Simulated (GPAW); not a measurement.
**CuH2O2 (Spertiniite): which magnetic order is lowest**

Does CuH2O2 (Spertiniite) prefer parallel or opposed moments, or none?

Calculated with GPAW 26.7.0; PBE with U = 6 eV on Cu d; plane waves with GPAW's PAW setups, scalar-relativistic.

**1. The starting structure**

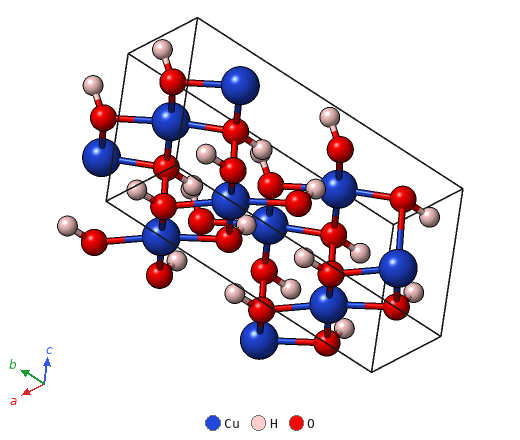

The starting structure, seen from a free direction (copper blue, hydrogen pink, oxygen red). 2×1×1 cells are drawn. This picture shows the conventional cell, with its axes. Some periodic images of atoms are drawn too.

As a file:

```cif
data_structure
_symmetry_space_group_name_H-M 'Cmc2_1'
_symmetry_Int_Tables_number 36
_cell_length_a 2.9471
_cell_length_b 10.5930
_cell_length_c 5.2564
_cell_angle_alpha 90.000
_cell_angle_beta 90.000
_cell_angle_gamma 90.000
_cell_volume 164.10
loop_
_atom_site_label
_atom_site_type_symbol
_atom_site_symmetry_multiplicity
_atom_site_Wyckoff_symbol
_atom_site_fract_x
_atom_site_fract_y
_atom_site_fract_z
_atom_site_occupancy
Cu1 Cu 4 a 0.50000 0.68200 0.25000 1
H1 H 4 a 0.00000 0.50580 0.41180 1
H2 H 4 a 0.00000 0.90010 0.19140 1
O1 O 4 a 0.00000 0.55830 0.25340 1
O2 O 4 a 0.00000 0.79940 0.19670 1
```

**2. Start 1: ferro ++**

Parallel moments need no larger cell; this start tests for a ferromagnetic state only. A Hubbard term is added for the open shell, at a value in common use.

order1.py reads:

```python
import json
import numpy as np
from ase import Atoms
from ase.parallel import paropen, parprint
from gpaw import GPAW

atoms = Atoms(['Cu', 'Cu', 'H', 'H', 'H', 'H', 'O', 'O', 'O', 'O'],
    cell=[[1.47355, -5.2965, 0.0],
         [1.47355, 5.2965, 0.0],
         [0.0, 0.0, 5.2564]],
    scaled_positions=[[0.818, 0.182, 0.25],
         [0.182, 0.818, 0.75],
         [0.4942, 0.5058, 0.4118],
         [0.5058, 0.4942, 0.9118],
         [0.0999, 0.9001, 0.1914],
         [0.9001, 0.0999, 0.6914],
         [0.4417, 0.5583, 0.2534],
         [0.5583, 0.4417, 0.7534],
         [0.2006, 0.7994, 0.1967],
         [0.7994, 0.2006, 0.6967]],
    pbc=True,
    magmoms=[1.0, 1.0, 0.0, 0.0, 0.0, 0.0, 0.0, 0.0, 0.0, 0.0])
atoms.calc = GPAW(mode={'name': 'pw', 'ecut': 700},
    xc='PBE',
    kpts={'size': (8, 8, 4), 'gamma': True},
    occupations={'name': 'fermi-dirac', 'width': 0.05},
    convergence={'density': 1e-05, 'energy': 1e-05},
    maxiter=200,
    setups={'Cu': ':d,6.0'},
    symmetry={'tolerance': 1e-4},
    txt='order1.txt')
e = atoms.get_potential_energy(force_consistent=True)
res = {'free_energy': e, 'energy_sigma0': atoms.get_potential_energy(), 'fermi_energy': atoms.calc.get_fermi_level()}
res['moments'] = atoms.get_magnetic_moments().tolist()
res['total'] = atoms.get_magnetic_moment()
parprint('site moments (muB):', np.round(res['moments'], 3))
parprint(f"total moment: {res['total']:.3f} muB")
parprint(f'free energy: {e:.6f} eV')
atoms.calc.write('order1.gpw')
with paropen('results.json', 'w') as f:
    json.dump(res, f)
```

Command:

```bash
> OMP_NUM_THREADS=1 mpirun -n 4 gpaw python order1.py > order1.log
```

Output:

```text
UserWarning: The angles between your unit-cell vectors are 90.0, 90.0 and 148.9 degrees.  Results may be wrong!  Please Niggli-reduce your unit-cell so that the angles are closer to 90 degrees:

  from ase.build import niggli_reduce
  niggli_reduce(atoms)

UserWarning: The angles between your unit-cell vectors are 90.0, 90.0 and 148.9 degrees.  Results may be wrong!  Please Niggli-reduce your unit-cell so that the angles are closer to 90 degrees:

  from ase.build import niggli_reduce
  niggli_reduce(atoms)

UserWarning: The angles between your unit-cell vectors are 90.0, 90.0 and 148.9 degrees.  Results may be wrong!  Please Niggli-reduce your unit-cell so that the angles are closer to 90 degrees:

  from ase.build import niggli_reduce
  niggli_reduce(atoms)

UserWarning: The angles between your unit-cell vectors are 90.0, 90.0 and 148.9 degrees.  Results may be wrong!  Please Niggli-reduce your unit-cell so that the angles are closer to 90 degrees:

  from ase.build import niggli_reduce
  niggli_reduce(atoms)

site moments (muB): [ 0.791  0.791 -0.    -0.     0.004  0.004  0.073  0.073  0.069  0.069]
total moment: 2.000 muB
free energy: -49.405603 eV

--- order1.txt ---
Input parameters:
  mode=PW(ecut=700),
  convergence={'density': 1e-05, 'energy': 1e-05},
  kpts=MonkhorstPack(size=(8, 8, 4), gamma=True),
  maxiter=200,
  occupations=Occupations(name='fermi-dirac', width=0.05),
  setups={'Cu': ':d,6.0'},
  symmetry=Symmetry(tolerance=0.0001),
  xc=XC(name='PBE')

Diagonalizing LCAO Hamiltonian
Converting LCAO to pw mode

            Cu
          H
          O
            OH
        O H
       H  O

        Cu

Atoms  # Å, Bohr magnetons
|   | symbol |        x |         y |        z |    initial magnetic moments |
|---|--------|----------|-----------|----------|-----------------------------|
| 0 |     Cu | 1.473550 | -3.368574 | 1.314100 | ( 0.0000,  0.0000,  1.0000) |
| 1 |     Cu | 1.473550 |  3.368574 | 3.942300 | ( 0.0000,  0.0000,  1.0000) |
| 2 |      H | 1.473550 |  0.061439 | 2.164586 | ( 0.0000,  0.0000,  0.0000) |
| 3 |      H | 1.473550 | -0.061439 | 4.792786 | ( 0.0000,  0.0000,  0.0000) |
| 4 |      H | 1.473550 |  4.238259 | 1.006075 | ( 0.0000,  0.0000,  0.0000) |
| 5 |      H | 1.473550 | -4.238259 | 3.634275 | ( 0.0000,  0.0000,  0.0000) |
| 6 |      O | 1.473550 |  0.617572 | 1.331972 | ( 0.0000,  0.0000,  0.0000) |
| 7 |      O | 1.473550 | -0.617572 | 3.960172 | ( 0.0000,  0.0000,  0.0000) |
| 8 |      O | 1.473550 |  3.171544 | 1.033934 | ( 0.0000,  0.0000,  0.0000) |
| 9 |      O | 1.473550 | -3.171544 | 3.662134 | ( 0.0000,  0.0000,  0.0000) |

Unit cell  # Å
| periodic |        x |         y |        z |  lengths |     angles |
|----------|----------|-----------|----------|----------|------------|
|      yes | 1.473550 | -5.296500 | 0.000000 | 5.497660 |  90.000000 |
|      yes | 1.473550 |  5.296500 | 0.000000 | 5.497660 |  90.000000 |
|      yes | 0.000000 |  0.000000 | 5.256400 | 5.256400 | 148.905586 |

Number of symmetries: 2

BZ-sampling:
  Number of BZ points: 256
  Number of IBZ points: 78

  Monkhorst-Pack size: [8, 8, 4]
  Monkhorst-Pack shift: [0.0625, 0.0625, 0.125]

K-points  # in reciprocal-cell coordinates
|     |                                coordinates |     weight |
|-----|--------------------------------------------|------------|
|   0 | (  0.00000000,   0.00000000,   0.00000000) | 0.00390625 |
|   1 | (  0.00000000,   0.00000000,   0.25000000) | 0.00781250 |
|   2 | (  0.00000000,   0.00000000,   0.50000000) | 0.00390625 |
|   3 | (  0.12500000,  -0.12500000,  -0.25000000) | 0.00781250 |
|   4 | (  0.12500000,  -0.12500000,   0.00000000) | 0.00781250 |
|   5 | (  0.12500000,  -0.12500000,   0.25000000) | 0.00781250 |
|   6 | (  0.12500000,  -0.12500000,   0.50000000) | 0.00781250 |
|   7 | (  0.12500000,   0.00000000,  -0.25000000) | 0.01562500 |
|   8 | (  0.12500000,   0.00000000,   0.00000000) | 0.01562500 |
|   9 | (  0.12500000,   0.00000000,   0.25000000) | 0.01562500 |
| ... |                                            |            |
|  77 | (  0.50000000,   0.50000000,   0.50000000) | 0.00390625 |

Plane wave coefficients: 3484
Cutoff: 700.0 eV

Spin-components: 2 (collinear spins)
Bands:           36
Projectors:      44
Spin-degeneracy: 1
Datatype:        complex128

Parallelization:
  kpt:    4
  domain: 1
  band:   1

Density:
  Valence electrons: 50.0
  Components: 2
  Grid points: [35 35 35]
  Charge: 0.0  # |e|

Potential:
  Grid points: [35 35 35]

species:
  Cu:
    name:    Copper
    Z:       29.0
    valence: 11
    core:    18
    charge:  0.0  # [|e|]
    Hubbard: {U: 6.0,  # eV
              l: 2,
              scale: True}
    compensation charges:
      type: gauss
      rc: 0.33  # [Å]
      lmax: 2
    cutoffs:
      filter: 2.06  # [Å]
      core: 2.43  # [Å]
    projectors
    | kind |    occ | energy [eV] | rcut [Å] |
    |------|--------|-------------|----------|
    |   4s |  1.000 |      -4.609 |    1.164 |
    |   4p |  0.000 |      -0.698 |    1.164 |
    |   3d | 10.000 |      -5.039 |    1.058 |
    |    s |        |      22.603 |    1.164 |
    |    p |        |      26.513 |    1.164 |
    |    d |        |      22.172 |    1.058 |

    Using partial waves for Cu as LCAO basis

  H:
    name:    Hydrogen
    Z:       1.0
    valence: 1
    core:    0
    charge:  0.0  # [|e|]
    compensation charges:
      type: gauss
      rc: 0.15  # [Å]
      lmax: 2
    cutoffs:
      filter: 0.85  # [Å]
      core: 0.53  # [Å]
    projectors
    | kind |    occ | energy [eV] | rcut [Å] |
    |------|--------|-------------|----------|
    |   1s |  1.000 |      -6.494 |    0.476 |
    |    s |        |      20.717 |    0.476 |
    |    p |        |       0.000 |    0.476 |

    Using partial waves for H as LCAO basis

  O:
    name:    Oxygen
    Z:       8.0
    valence: 6
    core:    2
    charge:  0.0  # [|e|]
    compensation charges:
      type: gauss
      rc: 0.21  # [Å]
      lmax: 2
    cutoffs:
      filter: 1.17  # [Å]
      core: 0.83  # [Å]
    projectors
    | kind |    occ | energy [eV] | rcut [Å] |
    |------|--------|-------------|----------|
    |   2s |  2.000 |     -23.961 |    0.688 |
    |   2p |  4.000 |      -9.029 |    0.598 |
    |    s |        |       3.251 |    0.688 |
    |    p |        |      18.182 |    0.598 |
    |    d |        |       0.000 |    0.619 |

    Using partial waves for O as LCAO basis

Reference energy: -98256.273536  # eV

eigensolver:
  PPCG
  Converge bands: occupied
  niter=2

density mixing:
  MSR1-Mixer
  Pratt-step length: 0.05
  Maximum mixing coefficient: 0.75
  Old densities: 10
  SVD Regularization: 0.005
  Good broyden scale: 1.0
  Trust region scale: 1.0
  Backstep threshold: 4.0
  History deletion threshold: 6.0
  Fourier metric: weight=20.0, sigma=0.015

occupation numbers:
  Fermi-Dirac:
    width: 0.0500  # eV

poisson solver:
  ecut: 5600.0  # eV

xc functional:
  name: PBE with 2 nearest neighbor stencil

convergence criteria:
- Maximum integral of absolute [dens]ity change: 1e-05 electrons / valence electron
- Maximum [total energy] change in last 3 cyles: 1e-05 eV / valence electron
- Maximum integral of absolute [eigenst]ate change: 4e-08 eV^2 / valence electron
maximum number of iterations: 200

SCF iterations
|iter     |      energy | eigst |  dens |  magmom |
|---------|-------------|-------|-------|---------|
|iter:   1|       0s |  -52.099880 | +0.36 |       |  +1.9723|
|iter:   2|      24s |  -50.541107 | -1.70 | -0.77 |  +1.8918|
|iter:   3|      47s |  -47.527824 | -0.81 | -0.82 |  +1.2776|
|iter:   4|      71s |  -47.855556 | -2.74 | -1.24 |  +1.0607|
|iter:   5|      95s |  -48.919386 | -1.60 | -1.29 |  +1.3293|
|iter:   6|     118s |  -49.239726 | -1.57 | -1.43 |  +1.6464|
|iter:   7|     141s |  -49.370864 | -2.92 | -1.76 |  +1.8513|
|iter:   8|     165s |  -49.402614 | -2.78 | -1.97 |  +1.9388|
|iter:   9|     188s |  -49.407104 | -3.55 | -2.31 |  +1.9793|
|iter:  10|     210s |  -49.406264 | -4.14 | -2.52 |  +1.9896|
|iter:  11|     231s |  -49.405587 | -4.01 | -2.76 |  +1.9940|
|iter:  12|     252s |  -49.405602 | -5.29 | -3.27 |  +1.9969|
|iter:  13|     274s |  -49.405604c| -6.11 | -3.53 |  +1.9980|
|iter:  14|     298s |  -49.405603c| -6.21 | -3.73 |  +1.9994|
|iter:  15|     324s |  -49.405602c| -6.66 | -4.16 |  +1.9998|
|iter:  16|     349s |  -49.405603c| -7.83c| -4.65 |  +2.0000|
|iter:  17|     361s |  -49.405603c| -7.92c| -4.93 |  +2.0000|
|iter:  18|     372s |  -49.405603c| -7.83c| -5.14c|  +2.0000|

Converged in 18 steps
Energy contributions relative to reference atoms: (reference = -98256.273536)

Energy contributions:
  Kinetic:          55.587310
  Coulomb:         -60.356919
  Zero:              0.895131
  External:          0.000000
  Xc:              -45.531124
  Entropy:          -0.000000
  Spinorbit:         0.000000
  ----------------------------
  Free energy:     -49.405603
  Extrapolated:    -49.405603

dipole moment: (0.000000, 0.000042, 0.673685)  # |e|*Ang

Total magnetic moment: (0.000000, 0.000000, 2.000019)

Local magnetic moments
|        x |        y |         z |
|----------|----------|-----------|
| 0.000000 | 0.000000 |  0.791457 |  # Cu   0
| 0.000000 | 0.000000 |  0.791471 |  # Cu   1
| 0.000000 | 0.000000 | -0.000136 |  # H    2
| 0.000000 | 0.000000 | -0.000136 |  # H    3
| 0.000000 | 0.000000 |  0.003629 |  # H    4
| 0.000000 | 0.000000 |  0.003628 |  # H    5
| 0.000000 | 0.000000 |  0.073006 |  # O    6
| 0.000000 | 0.000000 |  0.073005 |  # O    7
| 0.000000 | 0.000000 |  0.069116 |  # O    8
| 0.000000 | 0.000000 |  0.069112 |  # O    9

Fermi level: 3.782
Eigenvalues  # (at kpt = [0.000, 0.000, 0.000])
| band index |      eig [eV] | occ [0-1] |      eig [eV] | occ [0-1] |
|------------|---------------|-----------|---------------|-----------|
|          0 |       -16.669 |     1.000 |       -16.524 |     1.000 |
|        ... |               |           |               |           |
|         17 |        -1.225 |     1.000 |        -0.128 |     1.000 |
|         18 |        -0.359 |     1.000 |        -0.078 |     1.000 |
|         19 |         0.781 |     1.000 |         1.008 |     1.000 |
|         20 |         0.812 |     1.000 |         1.031 |     1.000 |
|         21 |         0.919 |     1.000 |         1.113 |     1.000 |
|         22 |         1.037 |     1.000 |         1.368 |     1.000 |
|         23 |         1.791 |     1.000 |         1.953 |     1.000 |
|         24 |         2.364 |     1.000 |         5.525 |     0.000 |
|         25 |         2.500 |     1.000 |         5.972 |     0.000 |
|         26 |         5.431 |     0.000 |         6.015 |     0.000 |
|         27 |         9.266 |     0.000 |         9.381 |     0.000 |
|         28 |        10.990 |     0.000 |        11.093 |     0.000 |
|         29 |        11.334 |     0.000 |        11.401 |     0.000 |
|         30 |        11.747 |     0.000 |        11.789 |     0.000 |
|         31 |        12.074 |     0.000 |        12.178 |     0.000 |
|         32 |        12.812 |     0.000 |        12.855 |     0.000 |
|        ... |               |           |               |           |
|         35 |        15.322 |     0.000 |        15.431 |     0.000 |

Gap: 2.474 eV
Transition (v -> c):
  (s=0, k=75, n=25, [0.50, 0.50, 0.00]) -> (s=1, k=57, n=24, [0.38, 0.38, 0.00])
Direct/indirect transitions are different
Direct gap: 2.932 eV
Transition at: (s=0, k=0, n=25, [0.00, 0.00, 0.00])
```

It took 7.1 min on 4 MPI ranks of Intel Xeon Platinum 8259CL at 2.50GHz (Skylake/Cascade Lake), shared host; peak memory 1.5 GiB; 28 min of CPU time.

The program warns that the cell vectors are strongly skewed. A reduced cell would be the safer input.

Spin moment in the augmentation sphere by atom:

```csv
atom,spin moment in the augmentation sphere (μB)
Cu1,0.791
Cu2,0.791
H3,0.000
H4,0.000
H5,0.004
H6,0.004
O7,0.073
O8,0.073
O9,0.069
O10,0.069
```

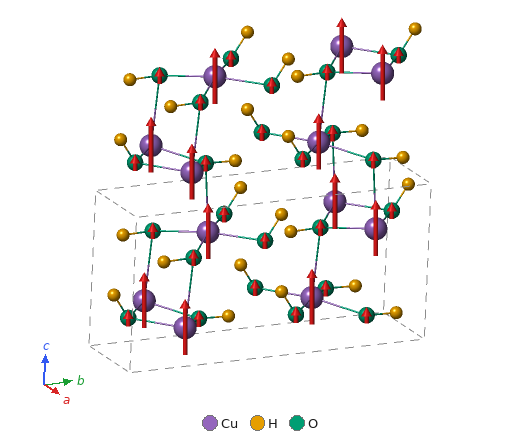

Spin moment in the augmentation sphere as arrows, the longest 0.791 μB. Up and down stand for the sign. Arrows give size and sign along the axis of quantisation, drawn up and down the page. Each arrow also spans its atom, so small moments look longer than they are. 1×1×2 conventional cells are drawn. Some periodic images of atoms are drawn too.

Numbers from this step:

```yaml
magnetization: 2.000 μB
final_state: ferromagnetic
```

After 18 cycles the largest moment stands at 0.791 μB.

(Continued in part 2 of 2.)

[Logs and program files are shortened in this print: banners, set-up blocks, solver, clock and traceback lines can be left out without a mark of their own.]

[Logs are printed without paths, hosts, clocks, repeated set-up lines and the standing remarks that a program may print on its own settings, such as how far it seeks lower states.]

[Hosts, paths, dates, database ids (printed as entryN), source tags and the programs' standing remarks are cut or masked in the printed files.]

[Where a cell is said to come from a database of computed structures, the database is the Materials Project.]
